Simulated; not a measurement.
## Ba₂YCu₄O₈: field-gradient calculation

System: Ba₂YCu₄O₈ (Cmmm, 15 atoms in the cell).
Method: DFT, r2SCAN, plane-wave PAW, default files, scalar-relativistic, frozen cores, no spin polarisation.

It belongs to a series of runs on one base structure; here: functional r2SCAN at the relaxed positions. Figures and captions count atoms from 1; the log counts them from 0 in places.

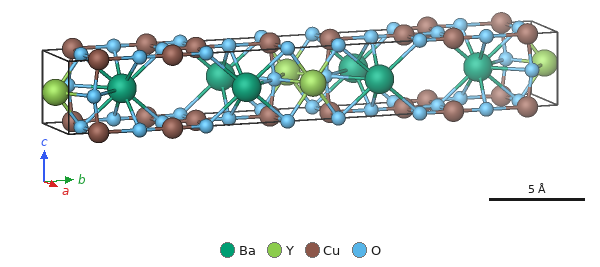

Figure 1. The structure as given in the input (ball-and-stick view of the cell 2 times as large as that of the calculation, set on its symmetry axes, seen slightly off an axis).

### Key numbers

```tsv
quantity	value
outcome	converged
space group (tolerance 0.01 Å)	Cmmm (65)
electrons treated	155
free energy	−46869.7826 eV
Fermi energy	9.703 eV
pressure	−4.62 GPa
field gradient V_zz (10²¹ V/m²)	Ba 10.18, Ba 10.18, Y −1.52, Cu −5.68, Cu −5.68, Cu 5.72, Cu 5.72, O 12.21 (the first 8 of 15 sites)
largest force (length of the vector), held atoms and coordinates included	0.218 eV/Å
hardware	4 threads of AMD EPYC (Zen 3), 189 GiB of memory available, shared host
wall time	9.3 min (CPU time 35 min)
peak memory	4.6 GiB
```

### Notes

The program warns: the field gradients leave out spin–orbit coupling. The run has no spin polarisation, so a magnetic state may lie lower.

### Input file
```yaml
crystal:
  lattice:
    - [1.949802, -13.751889, 0.0]
    - [1.949802, 13.751889, 0.0]
    - [0.0, 0.0, 3.889922]
  atoms:
    - { symbol: Ba, position: [0.3641891487, 0.6358108513, 0.5] }
    - { symbol: Ba, position: [0.6358108513, 0.3641891487, 0.5] }
    - { symbol: "Y", position: [0.5, 0.5, 0.5] }
    - { symbol: Cu, position: [0.0614376275, 0.9385623725, 0.0] }
    - { symbol: Cu, position: [0.9385623725, 0.0614376275, 0.0] }
    - { symbol: Cu, position: [0.2126938086, 0.7873061914, 0.0] }
    - { symbol: Cu, position: [0.7873061914, 0.2126938086, 0.0] }
    - { symbol: O, position: [0.1454638377, 0.8545361623, 0.0] }
    - { symbol: O, position: [0.8545361623, 0.1454638377, 0.0] }
    - { symbol: O, position: [0.5519242268, 0.4480757732, 0.0] }
    - { symbol: O, position: [0.4480757732, 0.5519242268, 0.0] }
    - { symbol: O, position: [0.0521225056, 0.9478774944, 0.5] }
    - { symbol: O, position: [0.9478774944, 0.0521225056, 0.5] }
    - { symbol: O, position: [0.7184568259, 0.2815431741, 0.0] }
    - { symbol: O, position: [0.2815431741, 0.7184568259, 0.0] }
kpoints:
  mp_grid: { grid: [12, 12, 12] }
scf:
  occupations: { method: fermi_dirac, width: 0.05 }
hamiltonian:
  xc: r2scan
  pseudopotentials: { kind: paw, frozen_core: stored }
output:
  forces: true
  stress: true
  populations: true
  efg: { quadrupole_moments_barn: { Ba: 0.236, Cu: -0.22, O: -0.02558 } }
```

Command:
```bash
dft run input.yaml --threads 4 --pin off --max-ram 8192MiB --backend cpu --events-out ev --progress --plain --runs-dir out
```

### Output
```
basis.fft_grid_basis auto: the FFT boxes are laid along the combinations [[1, 1, 0], [0, 1, 0], [0, 0, 1]] of the cell's own vectors, 3.900, 13.889 and 3.890 Å long. The dense box has 30×108×30 points. Along the cell's own vectors, as sized, it would have 108×108×30, 3.60 times as many. Of the 8 symmetry operations that the crystal satisfies within crystal.symmetry.tolerance (time reversal apart; of a slab, those that keep its plane) the dense box along the cell's own vectors carries 8, and the one as laid loses 4 of those. basis.fft_grid_basis: typed keeps the cell's own vectors: state it where this run's energies or levels are differenced outside the engine with another run's, or held beside a run that keeps those vectors.
Y, Ba: output.efg is read without spin–orbit coupling, which moves field gradients at and beside such atoms by some per cent and up to a factor of two; PAW files take it under magnetization.noncollinear and magnetization.spin_orbit
Engine: dft, x86_64-unknown-linux-gnu
Pseudopotentials: kind: paw
Pseudopotential: Ba, paw, valence charge 10, recommended cutoff 500 eV (meta_gga), Ba.paw
Pseudopotential: Y, paw, valence charge 11, recommended cutoff 500 eV (meta_gga), Y.paw
Pseudopotential: Cu, paw, valence charge 19, recommended cutoff 500 eV (meta_gga), Cu.paw
Pseudopotential: O, paw, valence charge 6, recommended cutoff 500 eV (meta_gga), O.paw
Functional definition: r2SCAN
  parameter k0 = 0.174
  parameter k1 = 0.065
  parameter a1 = 4.9479
  exchange = r2scan_x(k0 = k0, k1 = k1, a1 = a1)
  correlation = r2scan_c
Crystal: 15 atoms, lattice volume = 208.605 Å³
Basis set: ecut = 500 eV, 5243 PW (Γ), FFT grids on a1+a2, a2, a3, exchange–correlation on 120×432×120 points (64 copies of the dense FFT grid, shifted against one another)
Bands: 93, of which v1, the nominal top of the filled ones, is band 78 counted from 1 (77 counted from 0)
Symmetry: 8 space group operations
Space group: Cmmm (ITA 65), of the structure as read, at distance tolerance 5.9e-5 Å
k-points: 301 of 1728
Non-local potential: Ba, projectors of the file, l = 0: 3, l = 1: 2, l = 2: 2, l = 3: 2
Non-local potential: Y, projectors of the file, l = 0: 3, l = 1: 2, l = 2: 2, l = 3: 1
Non-local potential: Cu, projectors of the file, l = 0: 3, l = 1: 2, l = 2: 3, l = 3: 1
Non-local potential: O, projectors of the file, l = 0: 2, l = 1: 2, l = 2: 1
PAW form: soft (Blöchl's): semilocal exchange-correlation on the pseudo side does not see the compensation charge
PAW frozen core: Ba, as the file was generated: the input asks for it (`frozen_core: stored`)
PAW frozen core: Y, as the file was generated: the input asks for it (`frozen_core: stored`)
PAW frozen core: Cu, as the file was generated: the input asks for it (`frozen_core: stored`)
PAW frozen core: O, as the file was generated: the input asks for it (`frozen_core: stored`)
PAW one-centre angular grid: Ba, 302 points (default); XC on 160 Gauss nodes
PAW one-centre angular grid: Y, 590 points (default); XC on 160 Gauss nodes
PAW one-centre angular grid: Cu, 590 points (default); XC on 160 Gauss nodes
PAW one-centre angular grid: O, 302 points (default); XC on 160 Gauss nodes
Initial density: superposition of atomic densities (neutral atoms: chi_scale 0, normalization atom), corrected by the library's trained network
Initial wavefunctions: pseudopotential atomic-orbital guess
Functional: x = r2scan, c = r2scan; τ floored in thin density (d = 2e-4 eV/Å³)
SCF iter   1: F=—  HF=-46869.552403 eV  |F-HF|=—  |Δ(HF+E_count)|=         —  Δρ=1.75e-2  dr2=4.40e-1  dr2_τ=4.18e-1  ethr=1.77e-3  ⟨swp⟩=5.9  Hψ=105328  notcnv=0  defer=849
preconditioner: auto → LDOS  [metal: Δε(μ)=0.003 eV  Ē_g=12.989 eV  σ=0.050 eV  W_gap=0.02  n_scr=68 (ndim 8)  ℏωp=28.3 eV  f_vac=0.059  D(μ)=3.45/eV (n_scr^D=16)  β→1.0]
SCF iter   2: F=—  HF=-46870.007903 eV  |F-HF|=—  |Δ(HF+E_count)|=   4.55e-1  Δρ=2.24e-2  dr2=6.93e-1  dr2_τ=3.62e-2  ethr=2.84e-4  ⟨swp⟩=3.0  Hψ=59615  notcnv=0  defer=2485
SCF iter   3: F=—  HF=-46869.785700 eV  |F-HF|=—  |Δ(HF+E_count)|=   2.22e-1  Δρ=3.24e-3  dr2=1.51e-2  dr2_τ=1.03e-3  ethr=2.84e-4  ⟨swp⟩=2.9  Hψ=47391  notcnv=0  defer=2485
SCF iter   4: F=—  HF=-46869.783187 eV  |F-HF|=—  |Δ(HF+E_count)|=   2.51e-3  Δρ=1.61e-3  dr2=4.93e-3  dr2_τ=2.11e-4  ethr=9.74e-6  ⟨swp⟩=2.0  Hψ=44633  notcnv=0  defer=2447
SCF iter   5: F=—  HF=-46869.782736 eV  |F-HF|=—  |Δ(HF+E_count)|=   4.51e-4  Δρ=7.20e-4  dr2=7.88e-4  dr2_τ=1.91e-5  ethr=3.18e-6  ⟨swp⟩=2.0  Hψ=36714  notcnv=0  defer=2447
SCF iter   6: F=—  HF=-46869.782613 eV  |F-HF|=—  |Δ(HF+E_count)|=   1.23e-4  Δρ=4.89e-4  dr2=4.36e-4  dr2_τ=6.14e-6  ethr=5.08e-7  ⟨swp⟩=2.0  Hψ=46756  notcnv=0  defer=2447
SCF iter   7: F=—  HF=-46869.782574 eV  |F-HF|=—  |Δ(HF+E_count)|=   3.93e-5  Δρ=1.07e-4  dr2=2.30e-5  dr2_τ=1.22e-6  ethr=2.81e-7  ⟨swp⟩=2.0  Hψ=30453  notcnv=0  defer=2447
SCF iter   8: F=—  HF=-46869.782639 eV  |F-HF|=—  |Δ(HF+E_count)|=   6.48e-5  Δρ=5.26e-5  dr2=6.36e-6  dr2_τ=1.25e-7  ethr=1.48e-8  ⟨swp⟩=2.1  Hψ=40057  notcnv=0  defer=2447
SCF iter   9: F=—  HF=-46869.782638 eV  |F-HF|=—  |Δ(HF+E_count)|=   2.25e-7  Δρ=1.16e-5  dr2=3.86e-7  dr2_τ=1.13e-8  ethr=4.10e-9  ⟨swp⟩=1.1  Hψ=25578  notcnv=0  defer=2447
SCF iter  10: F=-46869.782638 eV  HF=-46869.782638 eV  |F-HF|=1.06e-9  |Δ(HF+E_count)|=   1.46e-8  Δρ=2.62e-6  dr2=5.77e-9  dr2_τ=1.53e-9  ethr=6.45e-11  ⟨swp⟩=11.2  Hψ=142591  notcnv=0
SCF 1 converged in 10 iterations: F = -46869.782638 eV  dr2 = 5.77e-9
  greatest PAW one-centre occupation: 1.000 electrons in one spin orbital (limit 2), on the Cu atom at site 4 (counted from 0), in its partial waves of l = 0
```

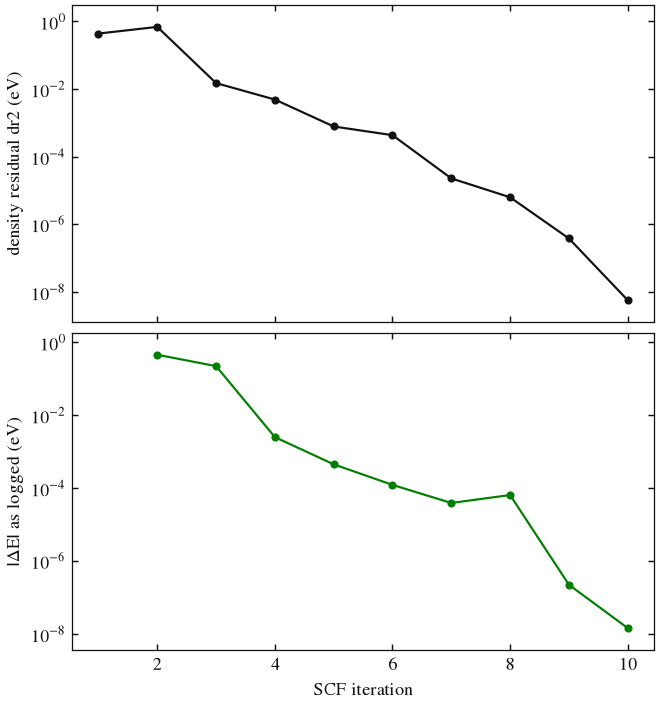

Figure 2. Convergence of the self-consistent field: density residual dr2 and size of the energy change against the SCF iteration. The residual falls almost steadily, with no more than small rises.

```
SCF converged after 10 iterations
Free energy (F): -46869.782638 eV
Harris-Foulkes:  -46869.782638 eV  (|F-HF|=1.06e-9)
Internal energy: -46869.754574 eV  (E = F + TS)
E sigma→0 (E₀):  -46869.768606 eV
Entropy (-TS):   -0.028065 eV (-1.871 meV/atom)
Fermi energy:    9.702951 eV
--- Per-component energies (eV) ---
  E_band       = -2169.211156
  E_kinetic    = 3232.757518
  E_local      = -27021.585677  (includes V_loc(G=0)·N_el)
  E_nonlocal   = 2109.367050
  E_hartree    = 11797.955745
  E_xc         = -1405.502724
  E_vxc        = -1860.417769  (∫ρ·V_xc dr)
  E_paw        = -21316.315158  (= ΣΔE_a)
  E_vpaw       = -2340.719360  (= ΣTr[D̂ρ^β])
  E_aug_tail   = 0.008601  (compensation charges beyond the density's cutoff)
  E_vtau       = 115.462087  (kinetic-family band-sum trace: ∫τ·v_τ [+ j·A + Jᵃ·Aᵃ] dr)
  E_ewald      = -14266.439927
  E_smearing   = -0.028065  (= −TS)
  E_closure    = -0.000000  (closes the sum)
  Σ components = -46869.782638   (vs F -46869.782638, Δ=0.00e0)
--- Forces (eV/Å), atoms counted from 1 ---
  atom   1  Ba     0.00000000    -0.03378234     0.00000000
  atom   2  Ba     0.00000000     0.03378234     0.00000000
  atom   3  Y      0.00000000     0.00000000     0.00000000
  atom   4  Cu     0.00000000     0.10056683     0.00000000
  atom   5  Cu     0.00000000    -0.10056683     0.00000000
  atom   6  Cu     0.00000000    -0.06125169     0.00000000
  atom   7  Cu     0.00000000     0.06125169     0.00000000
  atom   8  O      0.00000000    -0.21763026     0.00000000
  atom   9  O      0.00000000     0.21763026     0.00000000
  atom  10  O      0.00000000    -0.04574109     0.00000000
  atom  11  O      0.00000000     0.04574109     0.00000000
  atom  12  O      0.00000000    -0.05193785     0.00000000
  atom  13  O      0.00000000     0.05193785     0.00000000
  atom  14  O      0.00000000    -0.14459651     0.00000000
  atom  15  O      0.00000000     0.14459651     0.00000000
  max |Σ_I F_I| component: 2.78e-17 eV/Å
--- Stress (GPa, compression-positive) ---
       -5.313605       0.000000       0.000000
        0.000000      -4.491738       0.000000
        0.000000       0.000000      -4.067770
  P = ⅓ Tr σ = -4.6244 GPa (-46.244 kbar)
--- PAW observables at the nuclei: V_zz in 10²¹ V/m², potentials from the cell's mean, atoms counted from 1 ---
  atom   1  Ba V_zz =   +10.183987   η = 0.5854   by run symmetry: allowed   C_q = +58.1145 MHz
            electrostatic potential = -9624.530894 V   contact ρ = none
  atom   2  Ba V_zz =   +10.183987   η = 0.5854   by run symmetry: allowed   C_q = +58.1145 MHz
            electrostatic potential = -9624.530894 V   contact ρ = none
  atom   3  Y  V_zz =    -1.516607   η = 0.5604   by run symmetry: allowed
            electrostatic potential = -5715.703560 V   contact ρ = none
  atom   4  Cu V_zz =    -5.684902   η = 0.1547   by run symmetry: allowed   C_q = +30.2413 MHz
            electrostatic potential = -3757.173071 V   contact ρ = none
  atom   5  Cu V_zz =    -5.684902   η = 0.1547   by run symmetry: allowed   C_q = +30.2413 MHz
            electrostatic potential = -3757.173071 V   contact ρ = none
  atom   6  Cu V_zz =    +5.717771   η = 0.7052   by run symmetry: allowed   C_q = -30.4161 MHz
            electrostatic potential = -3756.896809 V   contact ρ = none
  atom   7  Cu V_zz =    +5.717771   η = 0.7052   by run symmetry: allowed   C_q = -30.4161 MHz
            electrostatic potential = -3756.896809 V   contact ρ = none
  atom   8  O  V_zz =   +12.214278   η = 0.2024   by run symmetry: allowed   C_q = -7.5548 MHz
            electrostatic potential = -626.417387 V   contact ρ = none
  atom   9  O  V_zz =   +12.214278   η = 0.2024   by run symmetry: allowed   C_q = -7.5548 MHz
            electrostatic potential = -626.417387 V   contact ρ = none
  atom  10  O  V_zz =   +12.628167   η = 0.1672   by run symmetry: allowed   C_q = -7.8108 MHz
            electrostatic potential = -625.783289 V   contact ρ = none
  atom  11  O  V_zz =   +12.628167   η = 0.1672   by run symmetry: allowed   C_q = -7.8108 MHz
            electrostatic potential = -625.783289 V   contact ρ = none
  atom  12  O  V_zz =   +12.668414   η = 0.1866   by run symmetry: allowed   C_q = -7.8357 MHz
            electrostatic potential = -625.735560 V   contact ρ = none
  atom  13  O  V_zz =   +12.668414   η = 0.1866   by run symmetry: allowed   C_q = -7.8357 MHz
            electrostatic potential = -625.735560 V   contact ρ = none
  atom  14  O  V_zz =   +11.428529   η = 0.9531   by run symmetry: allowed   C_q = -7.0688 MHz
            electrostatic potential = -625.250677 V   contact ρ = none
  atom  15  O  V_zz =   +11.428529   η = 0.9531   by run symmetry: allowed   C_q = -7.0688 MHz
            electrostatic potential = -625.250677 V   contact ρ = none
--- Band table (eV; the first three rows and the last of 301) ---
  k-point 0: bands = ["-106.9213", "-106.9203", "-106.6015", "-106.6015", "-62.9465", "-62.9383", "-62.9109", "-62.9037", "-62.5953", "-62.5952", "-62.5657", "-62.5657", "-62.3519", "-62.3506", "-62.1219", "-62.1213", "-32.9209", "-17.0955", "-17.0950", "-12.7571", "-12.2264", "-12.2180", "-9.8562", "-9.6639", "-8.9508", "-8.7279", "-8.5811", "-8.3235", "-8.0255", "-7.9917", "-1.9692", "-1.9377", "-1.6650", "-1.6634", "-1.5998", "-1.5983", "4.1958", "4.3604", "4.7053", "4.7108", "4.7114", "4.9140", "5.0142", "5.0249", "5.6489", "5.8651", "5.8907", "6.0446", "6.3149", "6.4347", "6.6872", "6.8310", "6.8657", "6.9487", "6.9618", "6.9801", "7.0399", "7.1075", "7.1121", "7.1366", "7.1493", "7.1541", "7.2736", "7.2778", "7.3311", "7.7124", "7.8688", "8.0205", "8.0253", "8.0692", "8.1098", "8.2042", "8.3084", "8.5668", "8.8030", "8.8526", "8.9277", "8.9713", "9.1083", "9.1139", "12.5798", "13.3027", "13.3538", "13.7399", "14.5230", "15.1673", "15.2977", "15.4666", "16.0302", "16.6698", "16.8771", "16.8861", "16.8990"]
  k-point 1: bands = ["-106.9213", "-106.9203", "-106.6015", "-106.6015", "-62.9465", "-62.9383", "-62.9109", "-62.9037", "-62.5953", "-62.5952", "-62.5657", "-62.5657", "-62.3519", "-62.3506", "-62.1219", "-62.1213", "-32.9200", "-17.0879", "-17.0874", "-12.7417", "-12.2651", "-12.2253", "-9.8544", "-9.6156", "-8.9512", "-8.7308", "-8.5669", "-8.3424", "-8.0427", "-8.0097", "-1.9714", "-1.9430", "-1.6514", "-1.6499", "-1.6016", "-1.5983", "4.1991", "4.3740", "4.6193", "4.7306", "4.7512", "4.8098", "5.0245", "5.0316", "5.6358", "5.8242", "5.8981", "6.0285", "6.2646", "6.4105", "6.6091", "6.7203", "6.7340", "6.9021", "6.9263", "6.9569", "7.0525", "7.0964", "7.1066", "7.1493", "7.2354", "7.2987", "7.3321", "7.3403", "7.3823", "7.5734", "7.7886", "7.8784", "7.9289", "8.0477", "8.0975", "8.3231", "8.4675", "8.6706", "8.8122", "8.8343", "8.8776", "8.9333", "9.1369", "9.1468", "12.7240", "13.3516", "13.4630", "13.8782", "14.6297", "15.1552", "15.3814", "15.5526", "16.1579", "16.6717", "16.8276", "16.9015", "17.0140"]
  k-point 2: bands = ["-106.9213", "-106.9203", "-106.6015", "-106.6015", "-62.9465", "-62.9383", "-62.9109", "-62.9037", "-62.5953", "-62.5953", "-62.5657", "-62.5657", "-62.3519", "-62.3506", "-62.1219", "-62.1213", "-32.9178", "-17.0669", "-17.0664", "-12.6986", "-12.3858", "-12.2223", "-9.8520", "-9.4879", "-8.9537", "-8.7501", "-8.5314", "-8.3832", "-8.0884", "-8.0574", "-1.9758", "-1.9540", "-1.6140", "-1.6125", "-1.6113", "-1.5964", "4.2082", "4.4032", "4.4879", "4.5611", "4.7330", "4.7890", "5.0530", "5.0579", "5.5704", "5.7453", "5.8813", "5.9810", "6.1260", "6.3378", "6.4945", "6.5108", "6.5206", "6.7850", "6.9446", "6.9550", "7.0459", "7.1012", "7.1455", "7.1485", "7.1574", "7.3456", "7.3618", "7.4031", "7.4067", "7.4838", "7.8117", "7.8134", "7.9100", "8.0693", "8.1758", "8.3131", "8.6073", "8.6282", "8.7119", "8.8202", "8.8373", "8.9913", "9.2306", "9.2685", "13.1012", "13.4960", "13.7657", "14.2708", "14.9087", "15.1230", "15.4246", "15.9677", "16.5025", "16.6918", "16.7020", "16.8887", "16.9275"]
  k-point 300: bands = ["-106.9213", "-106.9203", "-106.6015", "-106.6015", "-62.9465", "-62.9383", "-62.9109", "-62.9037", "-62.5954", "-62.5954", "-62.5657", "-62.5657", "-62.3520", "-62.3507", "-62.1219", "-62.1213", "-32.9088", "-16.9784", "-16.9776", "-12.7967", "-12.5045", "-12.2102", "-9.8562", "-8.9976", "-8.9929", "-8.9851", "-8.4996", "-8.3858", "-8.2361", "-8.2039", "-1.9648", "-1.9558", "-1.6584", "-1.6259", "-1.4520", "-1.4510", "3.7231", "3.9083", "4.2452", "4.5214", "4.5450", "5.0189", "5.1830", "5.2555", "5.3527", "5.4210", "5.6957", "5.7349", "5.7679", "5.7964", "6.0182", "6.0552", "6.0579", "6.2797", "6.7012", "6.8060", "6.8977", "7.0393", "7.1127", "7.1131", "7.1181", "7.3786", "7.3927", "7.4225", "7.4899", "7.5879", "8.0940", "8.1442", "8.1557", "8.2738", "8.3064", "8.3345", "8.3638", "8.5336", "8.5392", "8.8294", "8.9294", "9.1722", "9.2355", "9.6956", "14.2337", "14.4329", "15.0070", "15.0370", "15.7684", "16.1112", "16.2255", "16.3880", "16.4511", "16.7078", "16.9379", "16.9720", "17.0886"]
--- Löwdin populations: 15 sites ---
  site symbol       q [e]
     0     Ba      8.2411
     1     Ba      8.2411
     2      Y      9.8832
     3     Cu     17.8767
     4     Cu     17.8767
     5     Cu     17.8881
     6     Cu     17.8881
     7      O      7.1658
     8      O      7.1658
     9      O      6.9107
    10      O      6.9107
    11      O      6.9106
    12      O      6.9106
    13      O      6.9773
    14      O      6.9773
  spilling = 0.007588 (of n_electrons = 155.000000)
```

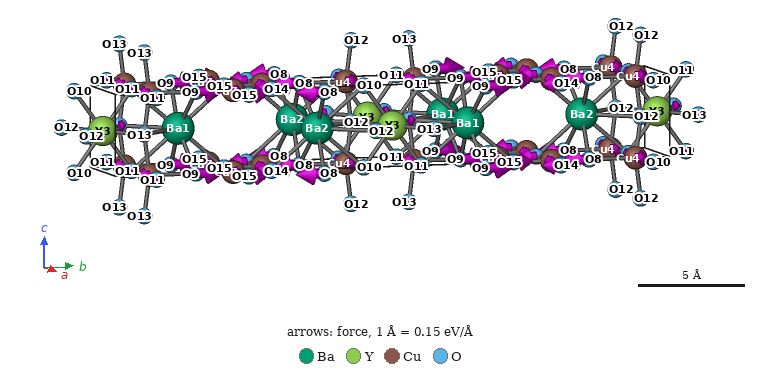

Figure 3. Forces on the atoms as pink arrows (ball-and-stick view of the cell 2 times as large as that of the calculation, set on its symmetry axes, seen slightly off an axis; bonded neighbours outside the cell are drawn too; atoms are numbered from 1 in the order of the input). The largest act on O8, O9 (0.22 eV/Å); O14, O15 (0.14 eV/Å); Cu4, Cu5 (0.10 eV/Å). The geometry is not a stationary point of this energy.
